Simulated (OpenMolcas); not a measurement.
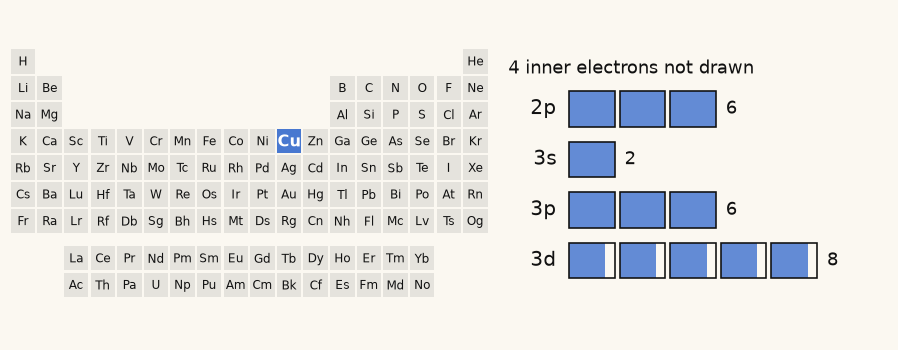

Fig. 1: Left, the place of copper in the periodic table; right, the outer shells of the leading configuration of the lowest level: a box for each of the 2l + 1 orbitals, shaded by the share of the shell that is filled, with the electron count at the right.

**Cu³⁺: multiconfigurational calculation**

System: Cu³⁺, among 4 point charges of −1.5 e at 2.07 Å, tetrahedron (Td), whose field is part of the energies.
Method: state-averaged CASSCF, active space 8 electrons in the shell 3d, basis ANO-RCC-VTZP, DKH2 scalar Hamiltonian, spin-orbit coupling by RASSI with atomic mean-field integrals (OpenMolcas).

Input file:
```
&GATEWAY
Coord
1

Cu 0.0 0.0 0.0
Basis=ANO-RCC-VTZP
Group=NoSym
NoMove
AngMom=0.0 0.0 0.0
AMFI
XField
4 Angstrom 0
1.195115 1.195115 1.195115 -1.500000
1.195115 -1.195115 -1.195115 -1.500000
-1.195115 1.195115 -1.195115 -1.500000
-1.195115 -1.195115 1.195115 -1.500000
&SEWARD
&RASSCF
FileOrb=start.orb
Symmetry=1
Spin=3
nActEl=8 0 0
Inactive=9
Ras2=5
CIRoot=10 10 1
SDav=10
CIMx=300
Iter=120 100
PrWF=0.3
OrbListing=Nothing
MaxOrb=0
>>> COPY $Project.JobIph JOB001
&RASSCF
FileOrb=start.orb
Symmetry=1
Spin=1
nActEl=8 0 0
Inactive=9
Ras2=5
CIRoot=15 15 1
SDav=15
CIMx=300
Iter=120 100
PrWF=0.3
OrbListing=Nothing
MaxOrb=0
>>> COPY $Project.JobIph JOB002
&RASSI
NrOfJobIphs=2 10 15
1 2 3 4 5 6 7 8 9 10
1 2 3 4 5 6 7 8 9 10 11 12 13 14 15
IphNames
JOB001
JOB002
EJob
SpinOrbit
DIPRint=1.0
SOCoupling=1000.0
Subsets=2
Property=9
'ANGMOM' 1 'ANGMOM' 2 'ANGMOM' 3 'MLTPL  1' 1 'MLTPL  1' 2 'MLTPL  1' 3
'AMFI' 1 'AMFI' 2 'AMFI' 3
SOProperty=3
'ANGMOM' 1 'ANGMOM' 2 'ANGMOM' 3
```

The file start.orb holds starting orbitals from an earlier step. A driver script formed the levels outside the program, from RASSI's spin-orbit matrix and the active-space energies, averaged over the components of each term or state.

Hardware: 1 CPU thread, shared host.

Command:
```bash
OMP_NUM_THREADS=1 MOLCAS_MEM=1689 MOLCAS_PROJECT=a pymolcas a.inp > a.log  # once for each step of the input, in one work folder
```

Log (extracts):
```
--- SEWARD ---
Basis set label: CU.ANO-RCC...6S5P3D2F1G.

      Electronic valence basis set:
      ------------------
      Associated Effective Charge  29.000000 au
      Associated Actual Charge     29.000000 au
      Nuclear Model: Point charge

      Shell  nPrim  nBasis  Cartesian Spherical Contaminant
         s      21       6        X
         p      15       5        X
         d      10       3                 X
         f       6       2                 X
         g       4       1                 X
                  Relativistic Douglas-Kroll-Hess integrals:
                    - DKH order of Hamiltonian: 2
                    - DKH order of Properties : 0
                  Atomic mean-field integrals
--- RASSCF ---
Wave function specifications:
      -----------------------------

      Number of closed shell electrons          18
      Number of electrons in active shells       8
      Max number of holes in RAS1 space          0
      Max nr of electrons in RAS3 space          0
      Number of inactive orbitals                9
      Number of active orbitals                  5
      Number of secondary orbitals              45
      Spin quantum number                      1.0
      State symmetry                             1
Orbital specifications:
      -----------------------

      Symmetry species                           1
                                                 a
      Frozen orbitals                            0
      Inactive orbitals                          9
      Active orbitals                            5
      RAS1 orbitals                              0
      RAS2 orbitals                              5
      RAS3 orbitals                              0
      Secondary orbitals                        45
      Deleted orbitals                           0
      Number of basis functions                 59
      Number of CSFs                            10
      Number of root(s) required                10
      Iter CI   SX   CI       RASSCF       Energy    max ROT     max BLB   max BLB  Level Ln srch  Step   QN
          iter iter root      energy       change     param      element    value   shift minimum  type update
 Nr of preliminary CI iterations:   1
      Total energies have been shifted. Add                -1000.00 au
        1   1   10    0  -655.06843877    0.00E+00  -1.54E-01*  13  30 1  7.47E-01*  0.00   0.00    SX    NO
        2   1   12    0  -655.43847459   -3.70E-01*  5.36E-02    7  21 1  4.61E-01*  0.00   0.00    SX    NO
        3   1   12    0  -655.50071676   -6.22E-02* -5.47E-02    9  23 1 -2.73E-01*  0.00   0.00    SX    NO
        4   1   12    0  -655.52655403   -2.58E-02* -4.02E-02    9  23 1  2.13E-01*  0.00   0.00    SX    NO
        5   1   12    0  -655.53859320   -1.20E-02* -1.62E-02    9  23 1 -1.62E-01*  0.00   0.56    LS   YES
        6   1   10    0  -655.55716150   -1.86E-02* -2.23E-03   12  29 1  1.19E-02*  0.00   1.08    QN   YES
        7   1    8    0  -655.55729417   -1.33E-04* -3.69E-05    6  17 1 -6.16E-04*  0.00   0.98    QN   YES
        8   1    7    0  -655.55729433   -1.58E-07*  7.36E-06    6  17 1 -7.20E-05   0.00   1.10    QN   YES
        9   1    5    0  -655.55729433   -2.94E-09   1.33E-06   10  23 1 -3.70E-06   0.00   1.07    QN   YES
      Convergence after  9 iterations
       10   1    5    0  -655.55729433   -3.82E-11   1.33E-06    9  23 1 -8.02E-07   0.00   1.07    QN   YES
      Natural orbitals and occupation numbers for root  1
      sym 1:   1.056627   1.056627   1.943373   1.943373   2.000000
      Natural orbitals and occupation numbers for root  2
      sym 1:   1.895062   1.104938   2.000000   1.104938   1.895062
      Natural orbitals and occupation numbers for root  3
      sym 1:   1.081634   1.918366   1.918366   1.081634   2.000000
::    RASSCF root number  1 Total energy:  -1655.58938703
::    RASSCF root number  2 Total energy:  -1655.58938703
::    RASSCF root number  3 Total energy:  -1655.58938703
::    RASSCF root number  4 Total energy:  -1655.58749616
::    RASSCF root number  5 Total energy:  -1655.58749616
::    RASSCF root number  6 Total energy:  -1655.58749616
::    RASSCF root number  7 Total energy:  -1655.58513854
::    RASSCF root number  8 Total energy:  -1655.48571841
::    RASSCF root number  9 Total energy:  -1655.48571841
::    RASSCF root number 10 Total energy:  -1655.48571841
--- RASSCF ---
Wave function specifications:
      -----------------------------

      Number of closed shell electrons          18
      Number of electrons in active shells       8
      Max number of holes in RAS1 space          0
      Max nr of electrons in RAS3 space          0
      Number of inactive orbitals                9
      Number of active orbitals                  5
      Number of secondary orbitals              45
      Spin quantum number                      0.0
      State symmetry                             1
Orbital specifications:
      -----------------------

      Symmetry species                           1
                                                 a
      Frozen orbitals                            0
      Inactive orbitals                          9
      Active orbitals                            5
      RAS1 orbitals                              0
      RAS2 orbitals                              5
      RAS3 orbitals                              0
      Secondary orbitals                        45
      Deleted orbitals                           0
      Number of basis functions                 59
      Number of CSFs                            15
      Number of root(s) required                15
      Iter CI   SX   CI       RASSCF       Energy    max ROT     max BLB   max BLB  Level Ln srch  Step   QN
          iter iter root      energy       change     param      element    value   shift minimum  type update
 Nr of preliminary CI iterations:   1
      Total energies have been shifted. Add                -1000.00 au
        1   1    9    0  -655.45831015    0.00E+00   3.27E-03   13  30 1 -1.13E-02*  0.00   0.00    SX    NO
        2   1   10    0  -655.45840962   -9.95E-05* -1.35E-03    9  21 1 -8.67E-03*  0.00   0.00    SX    NO
        3   1    9    0  -655.45842472   -1.51E-05* -1.18E-03    9  21 1  5.64E-03*  0.00   0.00    SX    NO
        4   1    9    0  -655.45843361   -8.89E-06* -9.23E-04    9  21 1 -4.70E-03*  0.00   0.00    SX    NO
        5   1    9    0  -655.45843927   -5.66E-06* -4.09E-04    9  21 1  3.72E-03*  0.00   0.56    LS   YES
        6   1    5    0  -655.45844919   -9.92E-06* -1.88E-06    6  17 1  1.70E-05   0.00   1.00    QN   YES
        7   1    3    0  -655.45844919   -2.85E-10   3.45E-07    6  17 1  4.06E-06   0.00   1.17    QN   YES
      Convergence after  7 iterations
        8   1    3    0  -655.45844919   -2.73E-12   3.45E-07   13  22 1 -3.24E-07   0.00   1.17    QN   YES
      Natural orbitals and occupation numbers for root  1
      sym 1:   1.719759   1.404680   1.968602   1.428145   1.478814
      Natural orbitals and occupation numbers for root  2
      sym 1:   1.728596   1.472228   1.964480   1.404337   1.430359
      Natural orbitals and occupation numbers for root  3
      sym 1:   1.962197   1.403795   1.733609   1.471120   1.429278
::    RASSCF root number  1 Total energy:  -1655.50367671
::    RASSCF root number  2 Total energy:  -1655.50367671
::    RASSCF root number  3 Total energy:  -1655.50367671
::    RASSCF root number  4 Total energy:  -1655.50247162
::    RASSCF root number  5 Total energy:  -1655.50247162
::    RASSCF root number  6 Total energy:  -1655.45633476
::    RASSCF root number  7 Total energy:  -1655.45633476
::    RASSCF root number  8 Total energy:  -1655.45633476
::    RASSCF root number  9 Total energy:  -1655.45533719
::    RASSCF root number 10 Total energy:  -1655.45533719
::    RASSCF root number 11 Total energy:  -1655.45512235
::    RASSCF root number 12 Total energy:  -1655.45512235
::    RASSCF root number 13 Total energy:  -1655.45512235
::    RASSCF root number 14 Total energy:  -1655.45469995
::    RASSCF root number 15 Total energy:  -1655.26101881
--- RASSI ---
SPIN-FREE ENERGIES:
  (Shifted by EMIN (a.u.) =      -1655.5893870336)

 SF State       Relative EMIN(au)   Rel lowest level(eV)    D:o, cm**(-1)      L_eff

     1             0.0000000000        0.0000000000              0.0000         3.0
     2             0.0000000000        0.0000000000              0.0000         3.0
     3             0.0000000000        0.0000000000              0.0000         3.0
     4             0.0018908751        0.0514533319            414.9991         3.0
     5             0.0018908751        0.0514533319            414.9991         3.0
     6             0.0018908751        0.0514533319            414.9991         3.0
     7             0.0042484980        0.1156075203            932.4375         3.0
    11             0.0857103228        2.3322966995          18811.2415         2.0
    12             0.0857103228        2.3322966995          18811.2415         2.0
    13             0.0857103228        2.3322966995          18811.2415         2.0
    14             0.0869154112        2.3650888236          19075.7278         2.0
    15             0.0869154112        2.3650888236          19075.7278         2.0
    10             0.1036686225        2.8209669279          22752.6327         1.0
     8             0.1036686225        2.8209669279          22752.6327         1.0
     9             0.1036686225        2.8209669279          22752.6327         1.0
    16             0.1330522759        3.6205368702          29201.5992         4.0
    17             0.1330522759        3.6205368702          29201.5992         4.0
    18             0.1330522759        3.6205368702          29201.5992         4.0
    19             0.1340498451        3.6476821116          29420.5403         4.0
    20             0.1340498451        3.6476821116          29420.5403         4.0
    21             0.1342646869        3.6535282546          29467.6927         4.0
    22             0.1342646869        3.6535282546          29467.6927         4.0
    23             0.1342646869        3.6535282546          29467.6927         4.0
    24             0.1346870818        3.6650222044          29560.3976         4.0
    25             0.3283682233        8.9353545542          72068.4948         0.0
     Dipole printing threshold changed to   1.00000000E+00

++ Dipole transition strengths (spin-free states):
   -----------------------------------------------
     for osc. strength at least  1.00000000E+00

  ( Max oscillator strength is only    3.2612271637025572E-008 )
--
Eigenvalues of complex Hamiltonian:
   -----------------------------------
  (Shifted by EMIN (a.u.) =      -1655.5893870336)

 SO State       Relative EMIN(au)   Rel lowest level(eV)    D:o, cm**(-1)     J-value

     1            -0.0062476871        0.0000000000              0.0000         3.2
     2            -0.0056334139        0.0167152269            134.8174         3.4
     3            -0.0056334139        0.0167152269            134.8174         3.1
     4            -0.0056334139        0.0167152269            134.8174         3.0
     5            -0.0050936497        0.0314029586            253.2819         3.5
     6            -0.0050936497        0.0314029586            253.2819         2.8
     7            -0.0037635189        0.0675976598            545.2119         3.5
     8            -0.0037635189        0.0675976598            545.2119         3.0
     9            -0.0037635189        0.0675976598            545.2119         3.0
    10             0.0033182163        0.2603014927           2099.4731         2.0
    11             0.0033182163        0.2603014927           2099.4731         3.0
    12             0.0033182163        0.2603014927           2099.4731         2.0
    13             0.0034076500        0.2627351068           2119.1015         2.4
    14             0.0034076500        0.2627351068           2119.1015         2.4
    15             0.0034076500        0.2627351068           2119.1015         2.4
    16             0.0039353736        0.2770951979           2234.9235         2.4
    17             0.0084042786        0.3987002989           3215.7348         1.8
    18             0.0084042786        0.3987002989           3215.7348         1.3
    19             0.0099281253        0.4401662800           3550.1805         1.8
    20             0.0099281253        0.4401662800           3550.1805         1.1
    21             0.0099281253        0.4401662800           3550.1805         1.8
    22             0.0842637085        2.4629405450          19864.9552         1.4
    23             0.0842637085        2.4629405450          19864.9552         1.7
    24             0.0842637085        2.4629405450          19864.9552         1.6
    25             0.0852625446        2.4901202617          20084.1744         1.1
    26             0.0852625446        2.4901202617          20084.1744         1.9
    27             0.1036044730        2.9892295602          24109.7624         1.8
    28             0.1036044730        2.9892295602          24109.7624         1.0
    29             0.1036044730        2.9892295602          24109.7624         1.8
    30             0.1037794646        2.9939913223          24148.1686         2.0
    31             0.1037794646        2.9939913223          24148.1686         1.0
    32             0.1057110467        3.0465523492          24572.1018         0.6
    33             0.1057110467        3.0465523492          24572.1018         1.0
    34             0.1057110467        3.0465523492          24572.1018         0.6
    35             0.1073017051        3.0898363702          24921.2110         0.0
    36             0.1331746549        3.7938752008          30599.6671         3.3
    37             0.1331746549        3.7938752008          30599.6671         3.1
    38             0.1331746549        3.7938752008          30599.6671         3.2
    39             0.1341721157        3.8210174903          30818.5845         3.5
    40             0.1341721157        3.8210174903          30818.5845         2.8
    41             0.1343838368        3.8267787164          30865.0519         2.4
Weights of the five most important spin-orbit-free states for each spin-orbit state.

 SO State  Total energy (au)           Spin-free states, spin, and weights
 -------------------------------------------------------------------------------------------------------
    1        -0.006248       3 1.0  0.3331    1 1.0  0.3331    2 1.0  0.3331   24 0.0  0.0008    8 1.0  0.0000
    2        -0.005633       2 1.0  0.3553    3 1.0  0.3269    6 1.0  0.1407    5 1.0  0.1163    1 1.0  0.0385
    3        -0.005633       1 1.0  0.3556    3 1.0  0.2264    2 1.0  0.1388    4 1.0  0.1318    6 1.0  0.0820
    4        -0.005633       1 1.0  0.3267    2 1.0  0.2267    3 1.0  0.1674    4 1.0  0.1252    5 1.0  0.0975
    5        -0.005094       5 1.0  0.3662    3 1.0  0.2066    1 1.0  0.1807    4 1.0  0.1294    6 1.0  0.0813
    6        -0.005094       6 1.0  0.3033    4 1.0  0.2552    2 1.0  0.2465    1 1.0  0.1008    3 1.0  0.0749
    7        -0.003764       7 1.0  0.2860    6 1.0  0.2640    4 1.0  0.2640    3 1.0  0.0899    1 1.0  0.0820
    8        -0.003764       7 1.0  0.2860    5 1.0  0.2628    6 1.0  0.2124    2 1.0  0.0898    3 1.0  0.0813
    9        -0.003764       7 1.0  0.2860    5 1.0  0.2651    4 1.0  0.2113    1 1.0  0.0891    2 1.0  0.0821
   10         0.003318       5 1.0  0.3541    6 1.0  0.3088    2 1.0  0.1298    3 1.0  0.1178    4 1.0  0.0584
   11         0.003318       4 1.0  0.3594    6 1.0  0.3542    3 1.0  0.1342    1 1.0  0.1294    2 1.0  0.0152
   12         0.003318       5 1.0  0.3595    4 1.0  0.3035    2 1.0  0.1337    1 1.0  0.1183    6 1.0  0.0583
```

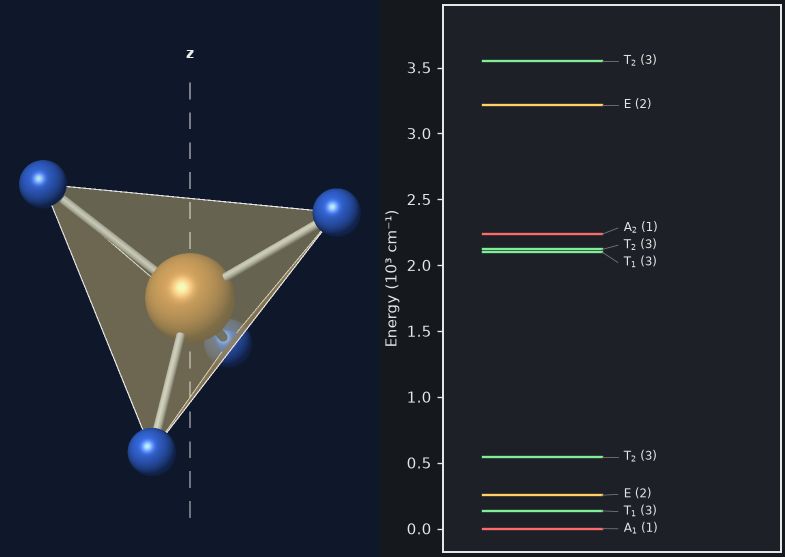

Fig. 2: Cu³⁺ (3d⁸) among 4 point charges of −1.5 e at 2.07 Å, arranged as: tetrahedron (Td), with its levels. Labels give the representation in O, Td, D4 or D3 as the site allows (double group for half-integer spin) where it could be assigned and, in brackets, the degeneracy; spin-free states, where drawn, share the zero of the spin-orbit levels. The ground level is A₁, non-degenerate, 100 % from states of spin multiplicity 3. The next level lies at 135 cm⁻¹ (T₁).

Key numbers:

- outcome: converged
- energy of the lowest spin-free term: −1655.58939 hartree
- energy of the lowest spin-orbit level: −1655.59563 hartree
- largest spread among components of a term: 0.0 cm⁻¹
- wall time: 6.1 s

Remarks:

Without dynamic correlation the splittings between terms come out too large, often by 20 to 50 %. To bear in mind: point charges lack covalency, field too small at true ligand charges.
